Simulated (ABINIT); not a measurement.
## Beyond one shot: P2Ru (Pnnm)

Aim: iterate the self-energy on P2Ru (Pnnm) and follow the gap from cycle to cycle.

Main program and level: ABINIT 10.8.3; LDA and many-body steps on it, plane waves.

**1. The structure**

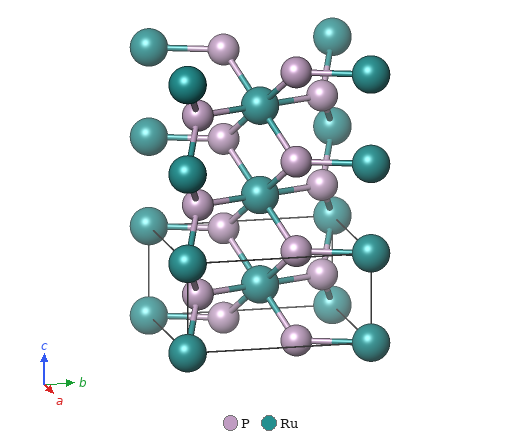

The starting structure, seen slightly off an axis (phosphorus pink, ruthenium teal). 1×1×3 cells are drawn. Some periodic images of atoms are drawn too.

The cell and positions come from the Crystallography Open Database and are kept as given unless a step says otherwise.

**2. Empty states on the mesh, 2×2×4 mesh, 99 bands**

This step: ABINIT 10.8.3; DFT, LDA, plane waves, norm-conserving pseudopotentials.

The sums over transitions need many empty states on a uniform mesh; this step solves for them.

Input file run.abi:

```
acell 3*1.0 Angstrom
rprim 
  5.116900000000 0.000000000000 0.000000000000
  0.000000000000 5.891500000000 0.000000000000
  0.000000000000 0.000000000000 2.870900000000
ntypat 2
znucl 15 44
natom 6
typat 1 1 1 1 2 2
xred 
  0.161700000000 0.372700000000 0.000000000000
  0.838300000000 0.627300000000 0.000000000000
  0.661700000000 0.127300000000 0.500000000000
  0.338300000000 0.872700000000 0.500000000000
  0.000000000000 -0.000000000000 0.000000000000
  0.500000000000 0.500000000000 0.500000000000
pp_dirpath "pseudos"
pseudos "P.upf, Ru.upf"
ecut 40
ngkpt 2 2 4
nshiftk 1
shiftk 0 0 0
kptopt 1
chksymbreak 0
iscf -2
irdden 1
istwfk *1
nband 99
nbdbuf 8
tolwfr 1e-09
nstep 60
prtvol 0
indata_prefix "in"
outdata_prefix "out"
tmpdata_prefix "tmp"
```

Command:

```console
OMP_NUM_THREADS=1 mpirun -n 8 abinit run.abi > log
```

Numbers of over 12 decimals in the logs are rounded to 6 here.

The program printed:

```text
.Version 10.8.3 of ABINIT. v10.8.2 released Aug 2026.

 Symmetries : space group Pn n m (# 58); Bravais oP (primitive ortho.)
[... echo of the input left out ...]
== DATASET  1 ==================================================================
-   mpi_nproc: 8, omp_nthreads: 1 (-1 if OMP is not activated)
-    --> not optimal distribution: autoparal keyword recommended in input file <--

--- !DatasetInfo
iteration_state: {dtset: 1, }
dimensions: {natom: 6, nkpt: 12, mband: 99, nsppol: 1, nspinor: 1, nspden: 1, mpw: 7104, }
cutoff_energies: {ecut:  40.0, pawecutdg:  -1.0, }
[...]
1.55608    1.56667    1.64362    1.66012    1.66836    1.67305    1.68603    1.70360
   1.72691    1.72801    1.74197    1.74361    1.77097    1.79967    1.80150    1.82253
   1.85797    1.85807    1.88857
 prteigrs : prtvol=0 or 1, do not print more k-points.

== END DATASET(S) ==============================================================
================================================================================

 -outvars: echo values of variables after computation  --------
            nband          99
             nkpt          12
          spgroup          58
 [... the other variables as echoed above ...]

 Calculation completed.
```

Run time: 23 s. Hardware: 8 MPI ranks of AMD EPYC 9R45, shared host; peak memory 0.78 GiB; 3.1 min of CPU time.

This step gave:

| Item | Value |
| --- | --- |
| gap | 0.4607 eV |
| k of the valence top | 0, 0.5, 0.5 |
| k of the conduction bottom | 0, 0, 0.25 |
| least direct gap | 1.336 eV |
| k points computed | 12 |
| lowest point of the top converged band, above the valence top | 36.36 eV |

On this mesh the gap is 0.461 eV.

The density comes from a self-consistent run that is not shown.

**3. Screening, 2×2×4 mesh, 91 bands, screening to 108.8 eV**

The RPA dielectric matrix is built and inverted for each q.

This step: RPA screening on LDA, plane waves, norm-conserving pseudopotentials.

run.abi: that of step 2 with these lines changed.

```diff
@@ -24,10 +24,11 @@
 chksymbreak 0
-iscf -2
-irdden 1
 istwfk *1
-nband 99
-nbdbuf 8
-tolwfr 1e-09
-nstep 60
-prtvol 0
+occopt 1
+irdwfk 1
+optdriver 3
+nband 91
+ecuteps 4
+inclvkb 2
+awtr 1
+symchi 1
 indata_prefix "in"
```

The program printed:

```text
.Version 10.8.3 of ABINIT. v10.8.2 released Aug 2026.

 Symmetries : space group Pn n m (# 58); Bravais oP (primitive ortho.)
[... echo of the input left out ...]
== DATASET  1 ==================================================================
-   mpi_nproc: 8, omp_nthreads: 1 (-1 if OMP is not activated)

--- !DatasetInfo
iteration_state: {dtset: 1, }
dimensions: {natom: 6, nkpt: 12, mband: 91, nsppol: 1, nspinor: 1, nspden: 1, mpw: 7104, }
cutoff_energies: {ecut:  40.0, pawecutdg:  -1.0, }
electrons: {nelect:   5.20000000E+01, charge:   0.00000000E+00, occopt:   1.00000000E+00, tsmear:   1.00000000E-02, }

 SCREENING: Calculation of the susceptibility and dielectric matrices

 Based on a program developped by R.W. Godby, V. Olevano, G. Onida, and L. Reining.
 Incorporated in ABINIT by V. Olevano, G.-M. Rignanese, and M. Torrent.
.Using double precision arithmetic ; gwpc =  8

[... cell and pseudopotentials left out ...]
--------------------------------------------------------------------------------

 ==== K-mesh for the wavefunctions ====
 Number of points in the irreducible wedge :    12
[... list of points left out ...]
 Together with  8 symmetry operations and time-reversal symmetry
 yields    16 points in the full Brillouin Zone.

 ==== Q-mesh for the screening function ====
 Number of points in the irreducible wedge :    12
[... list of points left out ...]
 Together with  8 symmetry operations and time-reversal symmetry
 yields    16 points in the full Brillouin Zone.

 setmesh: FFT mesh size selected  =    48x   50x   30
          total number of points  =        72000

 vcoul_init : cutoff-mode = AUXILIARY_FUNCTION
 q-points for optical limit:   1
     1)      0.000010    0.000020    0.000030

- screening: taking advantage of time-reversal symmetry
- Maximum band index for partially occupied states nbvw = 26
- Remaining bands to be divided among processors   nbcw = 65
- Number of bands treated by each node ~8

 Number of electrons calculated from density =   52.0000; Expected =   52.0000
 average of density, n =  0.089034
 r_s =    1.3893
 omega_plasma =   28.7828 [eV]

 calculating chi0 at frequencies [eV] :
  1    0.000000E+00    0.000000E+00
  2    0.000000E+00    2.878283E+01

--------------------------------------------------------------------------------
  q-point number  1        q = ( 0.000000, 0.000000, 0.000000) [r.l.u.]
--------------------------------------------------------------------------------
[... chi0 elements left out ...]
 For q-point:  0.000010 0.000020 0.000030
  dielectric constant =  16.0002
  dielectric constant without local fields =  16.8654

  Average fulfillment of the sum rule on Im[epsilon] for q-point    1 :     53.17  [%]
[... wings left out ...]
  q-point number  2        q = ( 0.500000, 0.000000, 0.000000) [r.l.u.]
--------------------------------------------------------------------------------
[... chi0 elements left out ...]
  Average fulfillment of the sum rule on Im[epsilon] for q-point    2 :     62.50  [%]

 [... 10 further q-points ...]
```

Run time: 25 s. Hardware: 8 MPI ranks; peak memory 4.7 GiB; 3.3 min of CPU time.

This step gave:

```yaml
eps_infinity_with_local_fields_on_this_mesh_along_the_program_s_q_direction: 16.00
the_same_without_local_fields: 16.87
plasma_frequency: 28.78 eV
plane_waves_in_the_screening_matrix: 211
```

Local fields lower ε∞ by 5 %. On a Γ-centred mesh this coarse the value itself is usually too large, while a short band sum pulls it down.

**4. G0W0**

The self-energy is evaluated for the states that the input lists, and the levels follow from it, in one-shot runs by the linearised quasiparticle equation.

This step: G0W0 on LDA, plane waves, norm-conserving pseudopotentials.

run.abi: that of step 3 with these lines changed.

```diff
@@ -27,8 +27,19 @@
 irdwfk 1
-optdriver 3
+optdriver 4
 nband 91
+gwcalctyp 0
+ecutsigx 40
+symsigma 1
+nkptgw 3
+kptgw 
+  0.0000000000 0.5000000000 0.5000000000
+  0.0000000000 0.0000000000 0.2500000000
+  0.0000000000 0.0000000000 0.0000000000
+bdgw 
+  25 28
+  25 28
+  25 28
 ecuteps 4
-inclvkb 2
-awtr 1
-symchi 1
+irdscr 1
+ppmodel 1
 indata_prefix "in"
```

The program printed:

```text
.Version 10.8.3 of ABINIT. v10.8.2 released Aug 2026.

 Symmetries : space group Pn n m (# 58); Bravais oP (primitive ortho.)
[... echo of the input left out ...]
== DATASET  1 ==================================================================
-   mpi_nproc: 8, omp_nthreads: 1 (-1 if OMP is not activated)

--- !DatasetInfo
iteration_state: {dtset: 1, }
dimensions: {natom: 6, nkpt: 12, mband: 91, nsppol: 1, nspinor: 1, nspden: 1, mpw: 7104, }
cutoff_energies: {ecut:  40.0, pawecutdg:  -1.0, }
electrons: {nelect:   5.20000000E+01, charge:   0.00000000E+00, occopt:   1.00000000E+00, tsmear:   1.00000000E-02, }

 SIGMA: Calculation of the GW corrections

 Based on a program developped by R.W. Godby, V. Olevano, G. Onida, and L. Reining.
 Incorporated in ABINIT by V. Olevano, G.-M. Rignanese, and M. Torrent.
.Using double precision arithmetic ; gwpc =  8

[... cell and pseudopotentials left out ...]
--------------------------------------------------------------------------------

 ==== K-mesh for the wavefunctions ====
 Number of points in the irreducible wedge :    12
[... list of points left out ...]
 Together with  8 symmetry operations and time-reversal symmetry
 yields    16 points in the full Brillouin Zone.

 ==== Q-mesh for screening function ====
 Number of points in the irreducible wedge :    12
[... list of points left out ...]
 Together with  8 symmetry operations and time-reversal symmetry
 yields    16 points in the full Brillouin Zone.

 vcoul_init : cutoff-mode = AUXILIARY_FUNCTION
 q-points for optical limit:   1
     1)      0.000010    0.000020    0.000030
 setmesh: FFT mesh size selected  =    60x   64x   32
          total number of points  =       122880

 Number of electrons calculated from density =   52.0000; Expected =   52.0000
 average of density, n =  0.089034
 r_s =    1.3893
 omega_plasma =   28.7828 [eV]

 === KS Band Gaps ===
  >>>> For spin  1
   Minimum direct gap =   1.3356 [eV], located at k-point      :   0.0000  0.5000  0.5000
   Fundamental gap    =   0.4606 [eV], Top of valence bands at :   0.0000  0.5000  0.5000
                                       Bottom of conduction at :   0.0000  0.0000  0.2500
 SIGMA fundamental parameters:
 PLASMON POLE MODEL  1
 number of plane-waves for SigmaX                 7043
 number of plane-waves for SigmaC and W            211
 number of plane-waves for wavefunctions          7043
 number of bands                                    91
 number of independent spin polarizations            1
 number of spinorial components                      1
 number of k-points in IBZ                          12
 number of q-points in IBZ                          12
 number of symmetry operations                       8
 number of k-points in BZ                           16
 number of q-points in BZ                           16
 number of frequencies for dSigma/dE                 9
 frequency step for dSigma/dE [eV]                0.25
 number of omega for Sigma on real axis              0
 max omega for Sigma on real axis  [eV]           0.00
 zcut for avoiding poles [eV]                     0.10

 EPSILON^-1 parameters (SCR file):
 dimension of the eps^-1 matrix on file            211
 dimension of the eps^-1 matrix used               211
 number of plane-waves for wavefunctions          7043
 number of bands                                    91
 number of q-points in IBZ                          12
 number of frequencies                               2
 number of real frequencies                          1
 number of imag frequencies                          1

 matrix elements of self-energy operator (all in [eV])

 Perturbative Calculation

--- !SelfEnergy_ee
iteration_state: {dtset: 1, }
kpoint     : [   0.000,    0.500,    0.500, ]
spin       : 1
KS_gap     :    1.336
QP_gap     :    2.432
Delta_QP_KS:    1.097
data: !SigmaeeData |
     Band     E0 <VxcDFT>   SigX SigC(E0)      Z dSigC/dE  Sig(E)    E-E0       E
       25  10.503 -13.257 -15.037   1.965   0.799  -0.252 -13.108   0.148  10.651
       26  10.503 -13.257 -15.037   1.965   0.799  -0.252 -13.108   0.148  10.651
       27  11.838 -19.920 -15.490  -2.827   0.777  -0.288 -18.675   1.245  13.083
       28  11.838 -19.920 -15.490  -2.827   0.777  -0.288 -18.675   1.245  13.083

--- !SelfEnergy_ee
iteration_state: {dtset: 1, }
kpoint     : [   0.000,    0.000,    0.250, ]
spin       : 1
KS_gap     :    1.342
QP_gap     :    2.037
Delta_QP_KS:    0.695
data: !SigmaeeData |
     Band     E0 <VxcDFT>   SigX SigC(E0)      Z dSigC/dE  Sig(E)    E-E0       E
       25   9.444 -16.032 -18.031   2.695   0.788  -0.268 -15.483   0.549   9.993
       26   9.621 -14.832 -17.083   2.676   0.787  -0.270 -14.497   0.336   9.956
[...]
--- !SelfEnergy_ee
iteration_state: {dtset: 1, }
kpoint     : [   0.000,    0.000,    0.000, ]
spin       : 1
KS_gap     :    1.832
QP_gap     :    1.399
Delta_QP_KS:   -0.433
data: !SigmaeeData |
     Band     E0 <VxcDFT>   SigX SigC(E0)      Z dSigC/dE  Sig(E)    E-E0       E
[...]
26  10.237 -20.756 -24.103   4.516   0.770  -0.298 -19.856   0.900  11.137
       27  12.069 -12.398  -8.683  -3.125   0.793  -0.261 -11.930   0.468  12.536
       28  13.580 -12.538  -8.022  -3.870   0.787  -0.271 -12.030   0.508  14.088

== END DATASET(S) ==============================================================
================================================================================

 -outvars: echo values of variables after computation  --------
           etotal      0.0000000000E+00
            nband          91
             nkpt          12
          spgroup          58
 [... the other variables as echoed above ...]

 Calculation completed.
```

Elapsed: 5.2 s, on 8 MPI ranks; peak memory 2.1 GiB; 40 s of CPU time.

This step gave:

```
G0W0 gap on the points computed              : 0.8560 eV
starting gap on the mesh                     : 0.4607 eV
k of the valence top                         : 0, 0, 0
k of the conduction bottom                   : 0, 0, 0.25
Z at the valence top                         : 0.77
Z at the conduction bottom                   : 0.782
least direct G0W0 gap on the computed points : 1.399 eV
```

The gap on the mesh goes from 0.46 eV to 0.86 eV, a correction of +0.40 eV.

**5. QSGW, cycle 1**

This step: QSGW on LDA, plane waves, norm-conserving pseudopotentials.

run.abi: that of step 4 with these lines changed.

```diff
@@ -29,14 +29,32 @@
 nband 91
-gwcalctyp 0
+gwcalctyp 28
 ecutsigx 40
-symsigma 1
-nkptgw 3
+symsigma 0
+nkptgw 12
 kptgw 
+  0.0000000000 0.0000000000 0.0000000000
+  0.5000000000 0.0000000000 0.0000000000
+  0.0000000000 0.5000000000 0.0000000000
+  0.5000000000 0.5000000000 0.0000000000
+  0.0000000000 0.0000000000 0.2500000000
+  0.5000000000 0.0000000000 0.2500000000
+  0.0000000000 0.5000000000 0.2500000000
+  0.5000000000 0.5000000000 0.2500000000
+  0.0000000000 0.0000000000 0.5000000000
+  0.5000000000 0.0000000000 0.5000000000
   0.0000000000 0.5000000000 0.5000000000
-  0.0000000000 0.0000000000 0.2500000000
-  0.0000000000 0.0000000000 0.0000000000
+  0.5000000000 0.5000000000 0.5000000000
 bdgw 
-  25 28
-  25 28
-  25 28
+  9 34
+  9 34
+  9 34
+  9 34
+  9 34
+  9 34
+  9 34
+  9 34
+  9 34
+  9 34
+  9 34
+  9 34
 ecuteps 4
@@ -44,2 +62,3 @@
 ppmodel 1
+rhoqpmix 0.3
 indata_prefix "in"
```

The program printed:

```text
.Version 10.8.3 of ABINIT. v10.8.2 released Aug 2026.

 Symmetries : space group Pn n m (# 58); Bravais oP (primitive ortho.)
[... echo of the input left out ...]
== DATASET  1 ==================================================================
-   mpi_nproc: 8, omp_nthreads: 1 (-1 if OMP is not activated)

--- !DatasetInfo
iteration_state: {dtset: 1, }
dimensions: {natom: 6, nkpt: 12, mband: 91, nsppol: 1, nspinor: 1, nspden: 1, mpw: 7104, }
cutoff_energies: {ecut:  40.0, pawecutdg:  -1.0, }
electrons: {nelect:   5.20000000E+01, charge:   0.00000000E+00, occopt:   1.00000000E+00, tsmear:   1.00000000E-02, }

 SIGMA: Calculation of the GW corrections

 Based on a program developped by R.W. Godby, V. Olevano, G. Onida, and L. Reining.
 Incorporated in ABINIT by V. Olevano, G.-M. Rignanese, and M. Torrent.
.Using double precision arithmetic ; gwpc =  8

[... cell and pseudopotentials left out ...]
--------------------------------------------------------------------------------

 ==== K-mesh for the wavefunctions ====
 Number of points in the irreducible wedge :    12
[... list of points left out ...]
 Together with  8 symmetry operations and time-reversal symmetry
 yields    16 points in the full Brillouin Zone.

 ==== Q-mesh for screening function ====
 Number of points in the irreducible wedge :    12
[... list of points left out ...]
 Together with  8 symmetry operations and time-reversal symmetry
 yields    16 points in the full Brillouin Zone.

 vcoul_init : cutoff-mode = AUXILIARY_FUNCTION
 q-points for optical limit:   1
     1)      0.000010    0.000020    0.000030
 setmesh: FFT mesh size selected  =    60x   64x   32
          total number of points  =       122880

 Number of electrons calculated from density =   52.0000; Expected =   52.0000
[...]
spin       : 1
KS_gap     :    1.336
QP_gap     :    2.752
Delta_QP_KS:    1.416
data: !SigmaeeData |
     Band     E_DFT   <VxcDFT>   E(N-1)  <Hhartree>   SigX  SigC[E(N-1)]    Z     dSigC/dE  Sig[E(N)]  DeltaE  E(N)_pert E(N)_diago
[...]
--- !SelfEnergy_ee
iteration_state: {dtset: 1, }
kpoint     : [   0.500,    0.500,    0.500, ]
spin       : 1
KS_gap     :    1.836
QP_gap     :    3.135
Delta_QP_KS:    1.299
data: !SigmaeeData |
     Band     E_DFT   <VxcDFT>   E(N-1)  <Hhartree>   SigX  SigC[E(N-1)]    Z     dSigC/dE  Sig[E(N)]  DeltaE  E(N)_pert E(N)_diago
[...]
33    15.805   -14.304    15.805    30.109    -9.152    -4.025     1.000     0.000   -13.177     1.127    16.932    16.950
       34    15.805   -14.304    15.805    30.109    -9.152    -4.024     1.000     0.000   -13.177     1.128    16.933    16.953

 New Fermi energy :        4.359249E-01 Ha ,    1.186212E+01 eV

 === QP Band Gaps ===
  >>>> For spin  1
   Minimum direct gap =   1.2496 [eV], located at k-point      :   0.0000  0.0000  0.0000
   Fundamental gap    =   0.9067 [eV], Top of valence bands at :   0.0000  0.0000  0.0000
                                       Bottom of conduction at :   0.0000  0.0000  0.2500

 writing QP data on file : out_QPS

 Convergence of QP corrections
 >>>>> For spin  1 <<<<<
.  kptgw no:  1; Maximum DeltaE = (   1.078   0.001) for band index: 21
.  kptgw no:  2; Maximum DeltaE = (   0.439   0.000) for band index: 23
.  kptgw no:  3; Maximum DeltaE = (   0.727  -0.000) for band index: 22
[...]
.  kptgw no: 11; Maximum DeltaE = (   0.891   0.000) for band index: 21
.  kptgw no: 12; Maximum DeltaE = (   0.587  -0.000) for band index: 19

== END DATASET(S) ==============================================================
================================================================================

 -outvars: echo values of variables after computation  --------
           etotal      0.0000000000E+00
            nband          91
             nkpt          12
          spgroup          58
 [... the other variables as echoed above ...]

 Calculation completed.
```

It took 50 s on 8 MPI ranks; peak memory 6.6 GiB.

This step gave:

```yaml
quasiparticle_gap_on_the_mesh: 0.9060 eV
gap_of_the_density_functional_on_the_mesh: 0.4607 eV
k_of_the_valence_top: 0, 0, 0
k_of_the_conduction_bottom: 0, 0, 0.25
z_at_the_valence_top: 1
z_at_the_conduction_bottom: 1
least_direct_quasiparticle_gap_on_the_computed_points: 1.249 eV
```

Against G0W0 in ABINIT (2×2×4 mesh, 91 bands, screening to 108.8 eV, Godby-Needs plasmon pole), the gap moves by +0.050 eV.

(Continued in part 2 of 3.)

[Paths, hosts, dates, memory and timing lines, banners, echoed tables and standing remarks are left out of the program output.]

[Logs are printed without paths, hosts, clocks, repeated set-up lines and the standing remarks that a program may print on its own settings, such as how far it seeks lower states.]

[Runs of the session that timed out or met a known fault of the program may be left out.]

[Hosts, paths, dates, database ids (printed as entryN), source tags and the programs' standing remarks are cut or masked in the printed files.]

[G0W0 gaps are taken among the corrected bands and points alone; a level outside them can change the order at an edge.]

[Where the unnamed code stands beside ABINIT at settings called matched, ABINIT's density can come from a denser mesh and the files from another edition; pairs whose starting gaps differed by over 0.03 eV were left out, so agreement reads better than it is.]
